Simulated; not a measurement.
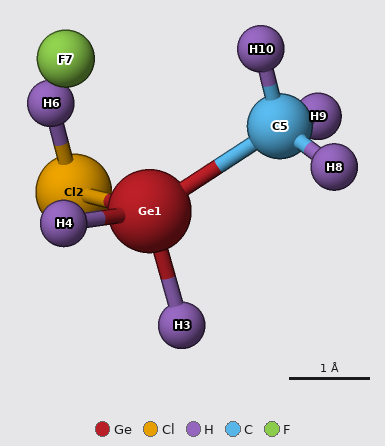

Figure 1. The structure as given in the input (ball-and-stick view, seen at a tilt; atoms are numbered from 1 in the order of the input). Sticks mark near contacts. Bond lengths as drawn: Cl–Ge 2.44 Å, Cl–H 1.35 Å, C–Ge 1.97 Å, C–H 1.08 to 1.09 Å and Ge–H 1.51 to 1.55 Å.

**Geometry relaxation of CH$_{6}$ClFGe**

System: CH$_{6}$ClFGe.
Method: RKS PBE0-D4/def2-SVP.

The input holds or restrains some coordinates. Figures and captions count atoms from 1; the log counts them from 0 in places.

**Input file**
```yaml
crystal:
  periodic: [false, false, false]
  atoms:
    - {symbol: Ge, position_ang: [-0.715200, 0.163400, -0.335000]}
    - {symbol: Cl, position_ang: [0.463000, -0.837600, -2.228300]}
    - {symbol: H, position_ang: [-1.855400, -0.855600, -0.595400]}
    - {symbol: H, position_ang: [-1.279700, 1.514600, -0.699600]}
    - {symbol: C, position_ang: [0.145400, -0.295500, 1.380100]}
    - {symbol: H, position_ang: [1.185200, 0.218900, -1.804000]}
    - {symbol: F, position_ang: [1.144500, 1.252900, -0.815700]}
    - {symbol: H, position_ang: [-0.611300, -0.381900, 2.153700]}
    - {symbol: H, position_ang: [0.660000, -1.248500, 1.290600]}
    - {symbol: H, position_ang: [0.863500, 0.469300, 1.653500]}
basis:
  gaussian: {orbitals: def2-SVP}
hamiltonian: {xc: pbe0, dispersion: d4}
relax: {f_tol: 0.04, max_steps: 150, escape_saddle: false, constraints: [{distance: [0, 6]}, {distance: [1, 5]}, {distance: [0, 1]}, {distance: [5, 6]}]}
```

Hardware: 8 threads of Arm Neoverse V1, 23 GiB of memory available, shared host.

Launched with:
```bash
dft run in.yaml --threads 8 --pin off --events-out ev --progress --plain --max-ram 19148MiB
```

**What the program printed**
```
Functional definition: PBE0
  name "PBE0"
  cite "Adamo & Barone, J. Chem. Phys. 110, 6158 (1999) doi:10.1063/1.478522"
  cite "Perdew, Burke & Ernzerhof, Phys. Rev. Lett. 77, 3865 (1996) doi:10.1103/PhysRevLett.77.3865"
  parent pbe
  parameter a = 0.25
  parameter kappa = 0.804
  parameter beta = 0.06672455060314922
  exchange = (1 - a)*pbe_x(kappa = kappa, mu = beta*pi^2/3) + a*exact_x
  correlation = pbe_c(beta = beta)
1141 factors; integrals over basis functions are off by at most 3.5e-4 eV
mean field evaluation 1: about -72857.2090 eV, gradient 5.4e1 eV
mean field evaluation 2: about -72847.4861 eV, gradient 9.1e1 eV
mean field evaluation 4: about -72863.0480 eV, gradient 3.5e0 eV
mean field evaluation 8: about -72863.0895 eV, gradient 1.5e-1 eV
mean field evaluation 16: about -72863.0895 eV, gradient 7.7e-5 eV
mean field -72863.08950000 eV, -2677.6691507491 hartree, gradient 7.7e-5 eV, S^2 0.000000; 0 other end points of the search recorded, 0 dependent functions left out
the calculation of the forces begins
reference -72863.08952558 eV, -2677.6691516892 hartree; 35, 35 occupied and 73, 73 virtual orbitals, 1141 factors
relax step   1: F+E_penalty+E_count = -72863.25360884 eV  Δ(F+E_penalty+E_count) = +0.000e0 eV  max|allowed force component| = 7.929e-1 eV/Å  Δτ_max = 0.0000 Å  (25 SCF iters, accepted)
  distance Ge 0 - F 6 held at 2.208295 Å   reaction = +8.8086e-1 eV/Å
  distance Cl 1 - H 5 held at 1.348256 Å   reaction = -1.4590e0 eV/Å
  distance Ge 0 - Cl 1 held at 2.444328 Å   reaction = -4.5703e-1 eV/Å
  distance H 5 - F 6 held at 1.430926 Å   reaction = +1.3112e0 eV/Å
these checks for a lower state are left out or cut short: starts, cluster_reference, orbital_swaps, neighbouring_geometries, increment
1141 factors; integrals over basis functions are off by at most 3.9e-4 eV
mean field -72863.13581560 eV, -2677.6708528160 hartree, gradient 2.1e-5 eV, S^2 0.000000; 0 other end points of the search recorded, 0 dependent functions left out
the calculation of the forces begins
reference -72863.13584131 eV, -2677.6708537607 hartree; 35, 35 occupied and 73, 73 virtual orbitals, 1141 factors
relax step   2: F+E_penalty+E_count = -72863.30102195 eV  Δ(F+E_penalty+E_count) = -4.741e-2 eV  max|allowed force component| = 2.725e-1 eV/Å  Δτ_max = 0.1316 Å  (28 SCF iters, accepted)
  distance Ge 0 - F 6 held at 2.208295 Å   reaction = +8.7066e-1 eV/Å
  distance Cl 1 - H 5 held at 1.348256 Å   reaction = -1.3283e0 eV/Å
  distance Ge 0 - Cl 1 held at 2.444328 Å   reaction = -5.7025e-1 eV/Å
  distance H 5 - F 6 held at 1.430926 Å   reaction = +1.2383e0 eV/Å
these checks for a lower state are left out or cut short: starts, cluster_reference, orbital_swaps, neighbouring_geometries, increment
1141 factors; integrals over basis functions are off by at most 4.1e-4 eV
mean field -72863.14255959 eV, -2677.6711006530 hartree, gradient 1.5e-5 eV, S^2 0.000000; 0 other end points of the search recorded, 0 dependent functions left out
the calculation of the forces begins
reference -72863.14258533 eV, -2677.6711015989 hartree; 35, 35 occupied and 73, 73 virtual orbitals, 1141 factors
relax step   3: F+E_penalty+E_count = -72863.30745440 eV  Δ(F+E_penalty+E_count) = -6.432e-3 eV  max|allowed force component| = 8.574e-2 eV/Å  Δτ_max = 0.0286 Å  (30 SCF iters, accepted)
  distance Ge 0 - F 6 held at 2.208295 Å   reaction = +8.8742e-1 eV/Å
  distance Cl 1 - H 5 held at 1.348256 Å   reaction = -1.3596e0 eV/Å
  distance Ge 0 - Cl 1 held at 2.444328 Å   reaction = -5.6635e-1 eV/Å
  distance H 5 - F 6 held at 1.430926 Å   reaction = +1.2537e0 eV/Å
these checks for a lower state are left out or cut short: starts, cluster_reference, orbital_swaps, neighbouring_geometries, increment
1141 factors; integrals over basis functions are off by at most 4.2e-4 eV
mean field evaluation 32: about -72863.1424 eV, gradient 4.8e-1 eV
mean field -72863.14313278 eV, -2677.6711217174 hartree, gradient 7.6e-6 eV, S^2 0.000000; 0 other end points of the search recorded, 0 dependent functions left out
the calculation of the forces begins
reference -72863.14315851 eV, -2677.6711226630 hartree; 35, 35 occupied and 73, 73 virtual orbitals, 1141 factors
relax step   4: F+E_penalty+E_count = -72863.30805721 eV  Δ(F+E_penalty+E_count) = -6.028e-4 eV  max|allowed force component| = 1.807e-2 eV/Å  Δτ_max = 0.0109 Å  (23 SCF iters, accepted)
```

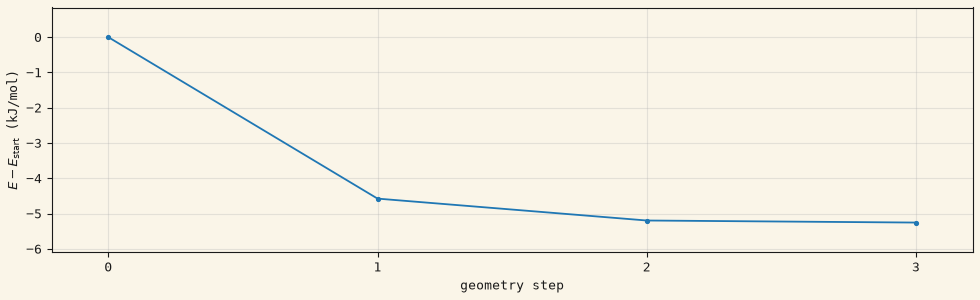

Figure 2. Progress of the restrained relaxation, step by step (the first geometry is step 0 here and step 1 in the log).

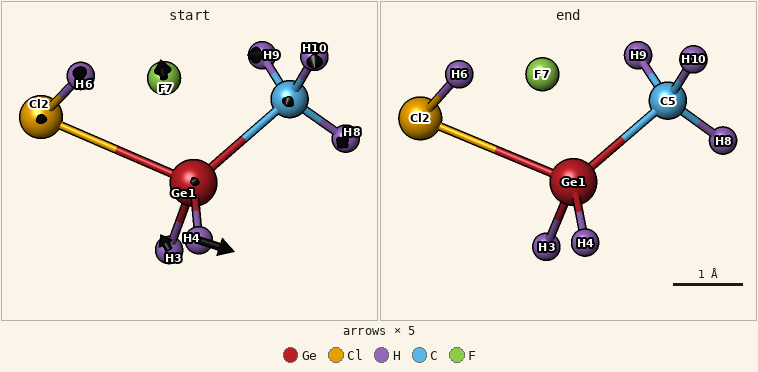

Figure 3. Before (left) and after (right) the restrained relaxation, at one scale (ball-and-stick view, seen at a tilt). The black arrows give the displacements, magnified 5 times. The atom that moves furthest after the best rigid fit is H4 (0.11 Å). By element the largest moves are H 0.11 Å, F 0.07 Å, C 0.04 Å, Cl 0.03 Å, Ge 0.02 Å. Distances before and after: Ge1–C5 1.973 → 1.931 Å, Ge1–H4 1.509 → 1.533 Å, C5–H8 1.086 → 1.101 Å, C5–H10 1.084 → 1.096 Å. Among the angles that change: Cl2–Ge1–H4 111.1° → 115.2°, Cl2–Ge1–H3 87.4° → 84.4°, H4–Ge1–C5 125.6° → 122.9°. After 3 geometry steps the energy has fallen by 5.25 kJ/mol. Largest force component left free by the constraints: 0.79 eV/Å at the start, 0.018 eV/Å at the end. (Atoms are counted from 1 in the order of the input.)

```
  distance Ge 0 - F 6 held at 2.208295 Å   reaction = +8.9882e-1 eV/Å
  distance Cl 1 - H 5 held at 1.348256 Å   reaction = -1.3638e0 eV/Å
  distance Ge 0 - Cl 1 held at 2.444328 Å   reaction = -5.5201e-1 eV/Å
  distance H 5 - F 6 held at 1.430926 Å   reaction = +1.2513e0 eV/Å
1141 factors; integrals over basis functions are off by at most 4.2e-4 eV
mean field -72863.14313278 eV, -2677.6711217174 hartree, gradient 7.6e-6 eV, S^2 0.000000; 1 other end points of the search recorded, 0 dependent functions left out
the calculation of the forces begins
reference -72863.14315851 eV, -2677.6711226630 hartree; 35, 35 occupied and 73, 73 virtual orbitals, 1141 factors
Total energy: -72863.30808294 eV, -2677.6771835240 hartree
Atom 0 at    -0.701796     0.178039    -0.324502 Å, force     0.513591     0.654704     0.229069 eV/Å
Atom 1 at     0.439855    -0.853831    -2.223612 Å, force    -0.515383    -1.272848    -0.863710 eV/Å
Atom 2 at    -1.807743    -0.878312    -0.609277 Å, force     0.003829     0.000971     0.000446 eV/Å
Atom 3 at    -1.326874     1.548884    -0.605394 Å, force     0.002345    -0.003740     0.005824 eV/Å
Atom 4 at     0.130976    -0.269780     1.359306 Å, force    -0.008727     0.004602    -0.018065 eV/Å
Atom 5 at     1.201478     0.173818    -1.797395 Å, force     0.757864     1.941459     1.297838 eV/Å
Atom 6 at     1.192186     1.206152    -0.806561 Å, force    -0.757133    -1.324339    -0.667387 eV/Å
Atom 7 at    -0.641230    -0.408451     2.131254 Å, force     0.003959    -0.005749     0.003295 eV/Å
Atom 8 at     0.676035    -1.217403     1.238348 Å, force     0.003390     0.006960     0.011612 eV/Å
Atom 9 at     0.837112     0.520884     1.637734 Å, force    -0.003735    -0.002020     0.001078 eV/Å
Dipole moment:    -0.271802    -0.305377     0.170616 e Å
```

**Trajectory as extended XYZ (Å, eV, eV/Å), 4 frames, from step=1 to step=4**
```
10
Properties=species:S:1:pos:R:3:forces:R:3 step=1 energy=-72863.25361
Ge   -0.7152    0.1634   -0.3350    1.0261   0.3040   0.7107
Cl    0.4630   -0.8376   -2.2283   -0.6131  -1.3613  -0.7626
H    -1.8554   -0.8556   -0.5954    0.0339  -0.1673  -0.0358
H    -1.2797    1.5146   -0.6996   -0.2680   0.3717   0.0479
C     0.1454   -0.2955    1.3801   -0.4064   0.3450  -0.7929
H     1.1852    0.2189   -1.8040    0.7166   2.0640   1.3643
F     1.1445    1.2529   -0.8157   -0.5120  -1.4065  -0.7079
H    -0.6113   -0.3819    2.1537   -0.4308  -0.1038   0.3362
H     0.6600   -1.2485    1.2906    0.1621  -0.4083  -0.1277
H     0.8635    0.4693    1.6535    0.2918   0.3626  -0.0322
10
Properties=species:S:1:pos:R:3:forces:R:3 step=2 energy=-72863.30102
Ge   -0.7094    0.1986   -0.3308    0.5859   0.3705   0.4508
Cl    0.4413   -0.8598   -2.2097   -0.4779  -1.2244  -0.8964
H    -1.7895   -0.8918   -0.6100   -0.0192   0.1205  -0.0045
H    -1.3560    1.5613   -0.6031    0.0493  -0.0014  -0.0207
C     0.1319   -0.2713    1.3547   -0.1206   0.1677  -0.2148
H     1.2034    0.1667   -1.7815    0.7825   1.9074   1.2714
F     1.2016    1.2033   -0.7951   -0.8521  -1.2815  -0.6883
H    -0.6310   -0.3985    2.1339   -0.0662  -0.0390   0.0552
H     0.6629   -1.2220    1.2188    0.0391  -0.0540   0.0067
H     0.8448    0.5134    1.6228    0.0792   0.0342   0.0407
10
Properties=species:S:1:pos:R:3:forces:R:3 step=3 energy=-72863.30745
Ge   -0.7019    0.1785   -0.3255    0.4844   0.6509   0.2647
Cl    0.4409   -0.8503   -2.2256   -0.5149  -1.2715  -0.8584
H    -1.8066   -0.8823   -0.6074    0.0217   0.0183  -0.0025
H    -1.3312    1.5479   -0.6076    0.0090  -0.0123   0.0046
C     0.1307   -0.2698    1.3609   -0.0226   0.0330  -0.0857
H     1.2058    0.1714   -1.7910    0.7499   1.9517   1.2865
F     1.1908    1.2096   -0.8064   -0.7506  -1.3414  -0.6530
H    -0.6385   -0.4020    2.1365   -0.0051  -0.0161  -0.0010
H     0.6676   -1.2204    1.2321    0.0200  -0.0090   0.0403
H     0.8425    0.5173    1.6340    0.0081  -0.0036   0.0045
10
Properties=species:S:1:pos:R:3:forces:R:3 step=4 energy=-72863.30806
Ge   -0.7018    0.1780   -0.3245    0.5136   0.6547   0.2291
Cl    0.4399   -0.8538   -2.2236   -0.5154  -1.2728  -0.8637
H    -1.8077   -0.8783   -0.6093    0.0038   0.0010   0.0004
H    -1.3269    1.5489   -0.6054    0.0023  -0.0037   0.0058
C     0.1310   -0.2698    1.3593   -0.0087   0.0046  -0.0181
H     1.2015    0.1738   -1.7974    0.7579   1.9415   1.2978
F     1.1922    1.2062   -0.8066   -0.7571  -1.3243  -0.6674
H    -0.6412   -0.4085    2.1313    0.0040  -0.0057   0.0033
H     0.6760   -1.2174    1.2383    0.0034   0.0070   0.0116
H     0.8371    0.5209    1.6377   -0.0037  -0.0020   0.0011
```

**Results in brief**

- outcome: converged under the restraints of the input
- total energy: −72863.3081 eV
- mean-field energy: −72863.1432 eV
- dispersion energy: −0.1649 eV
- SCF solution under orbital rotations: stable
- largest force (length of the vector) at the end, held atoms and coordinates included: 2.455 eV/Å
- dipole moment: 2.13 D
- wall time: 5.5 s (CPU time 34 s)
- peak memory: 0.27 GiB
